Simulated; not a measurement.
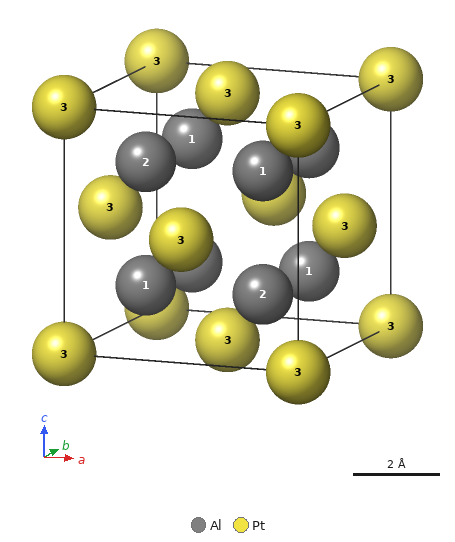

The structure as given in the input (spheres-only view of the cell 4 times as large as that of the calculation, set on its symmetry axes, seen slightly off an axis; atoms are numbered from 1 in the order of the input).

## Al2Pt: field-gradient calculation

The run: field-gradient calculation of Al2Pt (Fm-3m, 3 atoms in the cell). Method and program: DFT, r2SCAN, plane-wave PAW, default files, scalar-relativistic, no spin polarisation.

It belongs to a series of runs on one base structure; here: functional r2SCAN at the relaxed positions. Figures and captions count atoms from 1; the log counts them from 0 in places.

## What the program printed
```
Pt: output.efg is read without spin–orbit coupling, which moves field gradients at and beside such atoms by some per cent and up to a factor of two; PAW files take it under magnetization.noncollinear and magnetization.spin_orbit
Engine: dft, aarch64-unknown-linux-gnu
Pseudopotentials: kind: paw
Pseudopotential: Al, paw, valence charge 3, recommended cutoff 500 eV (meta_gga), Al.paw
Pseudopotential: Pt, paw, valence charge 18, recommended cutoff 500 eV (meta_gga), Pt.paw
Functional definition: r2SCAN
  parameter k0 = 0.174
  parameter k1 = 0.065
  parameter a1 = 4.9479
  exchange = r2scan_x(k0 = k0, k1 = k1, a1 = a1)
  correlation = r2scan_c
Crystal: 3 atoms, lattice volume = 51.606 Å³
Basis set: ecut = 500 eV, 1363 PW (Γ), exchange–correlation on 128×128×128 points (64 copies of the dense FFT grid, shifted against one another)
Bands: 16, of which v1, the nominal top of the filled ones, is band 12 counted from 1 (11 counted from 0)
Symmetry: 48 space group operations
Space group: Fm-3m (ITA 225), of the structure as read, at distance tolerance 3.7e-5 Å
k-points: 47 of 1000
Non-local potential: Al, projectors of the file, l = 0: 2, l = 1: 2, l = 2: 1
Non-local potential: Pt, projectors of the file, l = 0: 3, l = 1: 2, l = 2: 2, l = 3: 1
PAW form: soft (Blöchl's): semilocal exchange-correlation on the pseudo side does not see the compensation charge
PAW frozen core: Al, regenerated for the run's functional (the file was generated under x = pbe(κ = 0.804, μ = 0.2195149727645171), c = pbe(β = 0.06672455060314922))
PAW frozen core: Pt, regenerated for the run's functional (the file was generated under x = pbe(κ = 0.804, μ = 0.2195149727645171), c = pbe(β = 0.06672455060314922))
PAW one-centre angular grid: Al, 302 points (default); XC on 160 Gauss nodes
PAW one-centre angular grid: Pt, 590 points (default); XC on 160 Gauss nodes
Initial density: superposition of atomic densities (neutral atoms: chi_scale 0, normalization atom), corrected by the library's trained network
Initial wavefunctions: pseudopotential atomic-orbital guess
Functional: x = r2scan, c = r2scan; τ floored in thin density (d = 2e-4 eV/Å³)
SCF iter   1: F=—  HF=-13620.491111 eV  |F-HF|=—  |Δ(HF+E_count)|=         —  Δρ=8.99e-3  dr2=6.67e-2  dr2_τ=4.12e-2  ethr=1.77e-3  ⟨swp⟩=6.1  Hψ=4142  notcnv=0
preconditioner: auto → none  [insulator: Δε(μ)=0.168 eV  Ē_g=8.984 eV  σ=0.050 eV  W_gap=0.63  n_scr=14 (ndim 8)  ℏωp=20.7 eV  f_vac=0.001  D(μ)=0.95/eV (n_scr^D=0)  ε∞_Penn≈6.3]
SCF iter   2: F=—  HF=-13620.528154 eV  |F-HF|=—  |Δ(HF+E_count)|=   3.70e-2  Δρ=9.00e-3  dr2=5.67e-2  dr2_τ=1.17e-2  ethr=2.78e-4  ⟨swp⟩=2.1  Hψ=1676  notcnv=0  defer=10
SCF iter   3: F=—  HF=-13620.516268 eV  |F-HF|=—  |Δ(HF+E_count)|=   1.19e-2  Δρ=1.98e-3  dr2=1.17e-3  dr2_τ=5.57e-5  ethr=2.36e-4  ⟨swp⟩=2.1  Hψ=1217  notcnv=0  defer=10
SCF iter   4: F=—  HF=-13620.516460 eV  |F-HF|=—  |Δ(HF+E_count)|=   1.91e-4  Δρ=4.42e-4  dr2=1.85e-4  dr2_τ=5.65e-6  ethr=4.86e-6  ⟨swp⟩=2.0  Hψ=1113  notcnv=0  defer=10
SCF iter   5: F=—  HF=-13620.516439 eV  |F-HF|=—  |Δ(HF+E_count)|=   2.08e-5  Δρ=1.32e-4  dr2=1.62e-5  dr2_τ=2.66e-7  ethr=7.73e-7  ⟨swp⟩=2.1  Hψ=1105  notcnv=0  defer=10
SCF iter   6: F=—  HF=-13620.516437 eV  |F-HF|=—  |Δ(HF+E_count)|=   2.07e-6  Δρ=1.57e-5  dr2=1.35e-7  dr2_τ=4.48e-8  ethr=6.74e-8  ⟨swp⟩=2.3  Hψ=1080  notcnv=0  defer=10
SCF iter   7: F=-13620.516437 eV  HF=-13620.516437 eV  |F-HF|=8.51e-10  |Δ(HF+E_count)|=   6.87e-9  Δρ=3.41e-6  dr2=7.60e-9  dr2_τ=5.48e-10  ethr=4.17e-10  ⟨swp⟩=9.2  Hψ=4734  notcnv=0
SCF 1 converged in 7 iterations: F = -13620.516437 eV  dr2 = 7.60e-9
  greatest PAW one-centre occupation: 1.000 electrons in one spin orbital (limit 2), on the Pt atom at site 2 (counted from 0), in its partial waves of l = 0
SCF converged after 7 iterations
Free energy (F): -13620.516437 eV
Harris-Foulkes:  -13620.516437 eV  (|F-HF|=8.51e-10)
Internal energy: -13620.507740 eV  (E = F + TS)
E sigma→0 (E₀):  -13620.512089 eV
Entropy (-TS):   -0.008697 eV (-2.899 meV/atom)
Fermi energy:    11.286396 eV
--- Per-component energies (eV) ---
  E_band       = -330.315553
  E_kinetic    = 687.510253
  E_local      = -2705.781634  (includes V_loc(G=0)·N_el)
  E_nonlocal   = 217.839635
  E_hartree    = 1077.442261
  E_xc         = -326.116690
  E_vxc        = -404.763172  (∫ρ·V_xc dr)
  E_paw        = -10425.897305  (= ΣΔE_a)
  E_vpaw       = -305.171247  (= ΣTr[D̂ρ^β])
  E_aug_tail   = 0.000148  (compensation charges beyond the density's cutoff)
  E_vtau       = 25.163274  (kinetic-family band-sum trace: ∫τ·v_τ [+ j·A + Jᵃ·Aᵃ] dr)
  E_ewald      = -2145.152698
  E_core_change = -0.351711  (= ΣΔE_core)
  E_smearing   = -0.008697  (= −TS)
  E_closure    = 0.000000  (closes the sum)
  Σ components = -13620.516437   (vs F -13620.516437, Δ=0.00e0)
--- Forces (eV/Å), atoms counted from 1 ---
  atom   1  Al    -0.00000000     0.00000000     0.00000000
  atom   2  Al     0.00000000    -0.00000000    -0.00000000
  atom   3  Pt    -0.00000000     0.00000000     0.00000000
  max |Σ_I F_I| component: 4.63e-18 eV/Å
--- Stress (GPa, compression-positive) ---
       -0.420972       0.000000       0.000000
        0.000000      -0.420972      -0.000000
       -0.000000      -0.000000      -0.420972
  P = ⅓ Tr σ = -0.4210 GPa (-4.210 kbar)
--- PAW observables at the nuclei: V_zz in 10²¹ V/m², potentials from the cell's mean, atoms counted from 1 ---
  atom   1  Al V_zz =    +0.000000   η = 0.0000   by run symmetry: forbidden   C_q = +0.0000 MHz
            electrostatic potential = -1233.514440 V   contact ρ = 10066.480916 e/Å³
  atom   2  Al V_zz =    -0.000000   η = 0.0000   by run symmetry: forbidden   C_q = -0.0000 MHz
            electrostatic potential = -1233.514440 V   contact ρ = 10066.480916 e/Å³
  atom   3  Pt V_zz =    +0.000000   η = 0.0000   by run symmetry: forbidden
            electrostatic potential = -16114.471353 V   contact ρ = 12079448.786635 e/Å³
--- Band table (eV; the first three rows and the last of 47) ---
  k-point 0: bands = ["-89.6960", "-43.3172", "-43.3172", "-43.3172", "0.5549", "5.9593", "5.9593", "5.9593", "7.3731", "7.3731", "14.9645", "15.2767", "15.2767", "15.2767", "17.0748", "17.0748"]
  k-point 1: bands = ["-89.6960", "-43.3175", "-43.3172", "-43.3172", "0.7004", "5.8811", "6.0085", "6.0085", "7.3572", "7.3572", "13.6261", "14.8842", "14.8842", "15.1558", "17.5121", "17.5121"]
  k-point 2: bands = ["-89.6960", "-43.3183", "-43.3174", "-43.3174", "1.1262", "5.6806", "6.1278", "6.1278", "7.3433", "7.3433", "11.4237", "14.0962", "14.0962", "15.5107", "17.3810", "17.3810"]
  k-point 46: bands = ["-89.6960", "-43.3196", "-43.3190", "-43.3183", "5.0012", "5.0867", "5.3368", "6.2315", "7.3167", "7.8444", "8.0491", "8.7181", "10.3207", "16.2601", "16.9827", "17.6405"]
--- Löwdin populations: 3 sites ---
  site symbol       q [e]
     0     Al      2.9910
     1     Al      2.9910
     2     Pt     17.8366
  spilling = 0.007556 (of n_electrons = 24.000000)
```

## File populations.tsv
```
# site	symbol	l	j	q
# orbitals = lowdin
# n_electrons = 24.000000
# spilling = 0.007556
0	Al	0_3S	-	0.908320
0	Al	1_3P	-	2.082729
1	Al	0_3S	-	0.908320
1	Al	1_3P	-	2.082729
2	Pt	0_5S	-	1.930870
2	Pt	0_6S	-	0.828458
2	Pt	1_5P	-	5.980235
2	Pt	2_5D	-	9.097007
```

## File rho_z.tsv
```
# z_ang	rho[e/angstrom^3]
# format = dft-planar-average/11
# lattice	0.000000000	2.955000000	2.955000000
# lattice	2.955000000	0.000000000	2.955000000
# lattice	2.955000000	2.955000000	0.000000000
# sites	3
# site	13	1.477500000	1.477500000	1.477500000
# site	13	4.432500000	4.432500000	4.432500000
# site	78	0.000000000	0.000000000	0.000000000
0.000000	1.161946e0
0.130594	1.134072e0
0.261188	1.052622e0
0.391781	9.260173e-1
0.522375	7.709791e-1
0.652969	6.103397e-1
0.783563	4.663400e-1
0.914156	3.534008e-1
1.044750	2.751035e-1
1.175344	2.252078e-1
1.305938	1.933580e-1
1.436532	1.724849e-1
1.567125	1.594535e-1
1.697719	1.520281e-1
1.828313	1.483720e-1
1.958907	1.469282e-1
2.089501	1.465554e-1
2.220094	1.469282e-1
2.350688	1.483720e-1
2.481282	1.520281e-1
2.611876	1.594535e-1
2.742469	1.724849e-1
2.873063	1.933580e-1
3.003657	2.252078e-1
3.134251	2.751035e-1
3.264845	3.534008e-1
3.395438	4.663400e-1
3.526032	6.103397e-1
3.656626	7.709791e-1
3.787220	9.260173e-1
3.917814	1.052622e0
4.048407	1.134072e0
```

## File v_z.tsv
```
# z_ang	v_es[eV]	v_tot[eV]
# format = dft-planar-average/11
# xc	r2scan
# density_cutoff_ev	2000
# datasets	Al=:simpson_from_first_knot:soft:shift=0	Pt=:simpson_from_first_knot:soft:shift=0
# lattice	0.000000000	2.955000000	2.955000000
# lattice	2.955000000	0.000000000	2.955000000
# lattice	2.955000000	2.955000000	0.000000000
# sites	3
# site	13	1.477500000	1.477500000	1.477500000
# site	13	4.432500000	4.432500000	4.432500000
# site	78	0.000000000	0.000000000	0.000000000
0.000000	-1.748748e0	-1.625662e1
0.130594	-1.610353e0	-1.602707e1
0.261188	-1.155248e0	-1.534720e1
0.391781	-3.122887e-1	-1.416530e1
0.522375	9.247145e-1	-1.249244e1
0.652969	2.458755e0	-1.045300e1
0.783563	4.122983e0	-8.193493e0
0.914156	5.718105e0	-5.995987e0
1.044750	7.051209e0	-4.092398e0
1.175344	8.003253e0	-2.608352e0
1.305938	8.600218e0	-1.574400e0
1.436532	8.984513e0	-7.484984e-1
1.567125	9.279842e0	-4.004546e-2
1.697719	9.563850e0	4.803151e-1
1.828313	9.866055e0	9.095749e-1
1.958907	1.012458e1	1.191968e0
2.089501	1.022923e1	1.264764e0
2.220094	1.012458e1	1.191968e0
2.350688	9.866055e0	9.095749e-1
2.481282	9.563850e0	4.803151e-1
2.611876	9.279842e0	-4.004546e-2
2.742469	8.984513e0	-7.484984e-1
2.873063	8.600218e0	-1.574400e0
3.003657	8.003253e0	-2.608352e0
3.134251	7.051209e0	-4.092398e0
3.264845	5.718105e0	-5.995987e0
3.395438	4.122983e0	-8.193493e0
3.526032	2.458755e0	-1.045300e1
3.656626	9.247145e-1	-1.249244e1
3.787220	-3.122887e-1	-1.416530e1
3.917814	-1.155248e0	-1.534720e1
4.048407	-1.610353e0	-1.602707e1
```

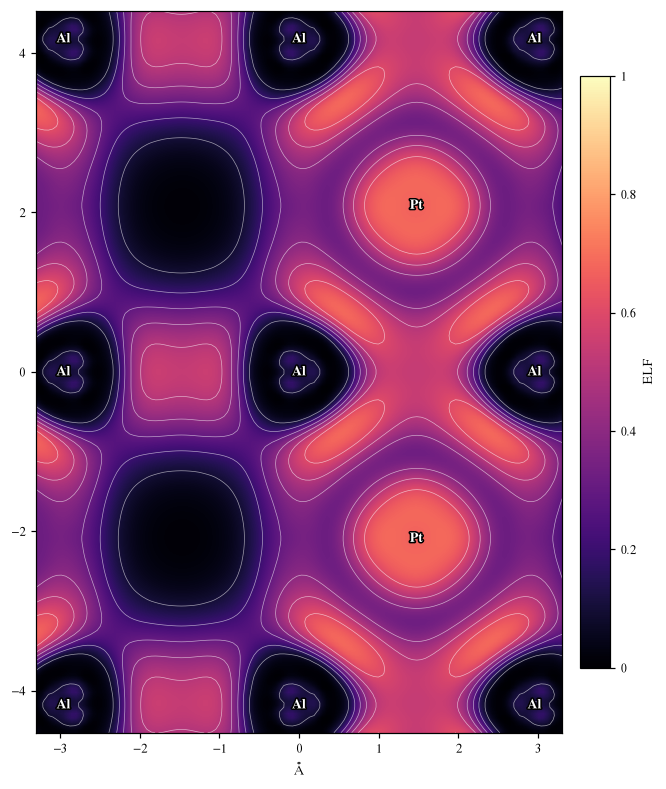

ELF on the (011) plane of the conventional cell. Al–Pt (2.56 Å): the ELF is about 0.50 at the midpoint; no localised pair between them. The strong features right at Pt lie inside the PAW spheres (semicore, d or f shells) and say nothing about bonding. In a PAW calculation such maps are meaningful between the atoms, not at the nuclei.

The run was set up as follows.

## Input file
```yaml
crystal:
  lattice:
    - [0.0, 2.955, 2.955]
    - [2.955, 0.0, 2.955]
    - [2.955, 2.955, 0.0]
  atoms:
    - { symbol: Al, position: [0.25, 0.25, 0.25] }
    - { symbol: Al, position: [0.75, 0.75, 0.75] }
    - { symbol: Pt, position: [0.0, 0.0, 0.0] }
kpoints:
  mp_grid: { grid: [10, 10, 10] }
scf:
  occupations: { method: fermi_dirac, width: 0.05 }
hamiltonian:
  xc: r2scan
  pseudopotentials: { kind: paw }
output:
  forces: true
  stress: true
  populations: true
  efg: { quadrupole_moments_barn: { Al: 0.1466 }, contact_densities: true }
  write_density: true
  write_potential: true
  elf: true
  volumetric_format: npy
```

Run as:
```bash
dft run input.yaml --threads 1 --pin off --max-ram 3072MiB --backend cpu --events-out ev --progress --plain --runs-dir out
```

## Key numbers

```json
{"quantity": "outcome", "value": "converged"}
{"quantity": "space group (tolerance 0.01 Å)", "value": "Fm-3m (225)"}
{"quantity": "electrons treated", "value": "24"}
{"quantity": "free energy", "value": "−13620.5164 eV"}
{"quantity": "Fermi energy", "value": "11.286 eV"}
{"quantity": "pressure", "value": "−0.42 GPa"}
{"quantity": "field gradient V_zz (10²¹ V/m²)", "value": "zero at all sites"}
{"quantity": "largest force (length of the vector)", "value": "under 0.001 eV/Å"}
{"quantity": "hardware", "value": "1 thread of Arm Neoverse V2, 128 GiB of memory available, shared host"}
{"quantity": "wall time", "value": "9.1 s"}
{"quantity": "peak memory", "value": "0.5 GiB"}
```

## Remarks

The program warns: the field gradients leave out spin–orbit coupling. Spin–orbit coupling is left out, which matters for Pt.
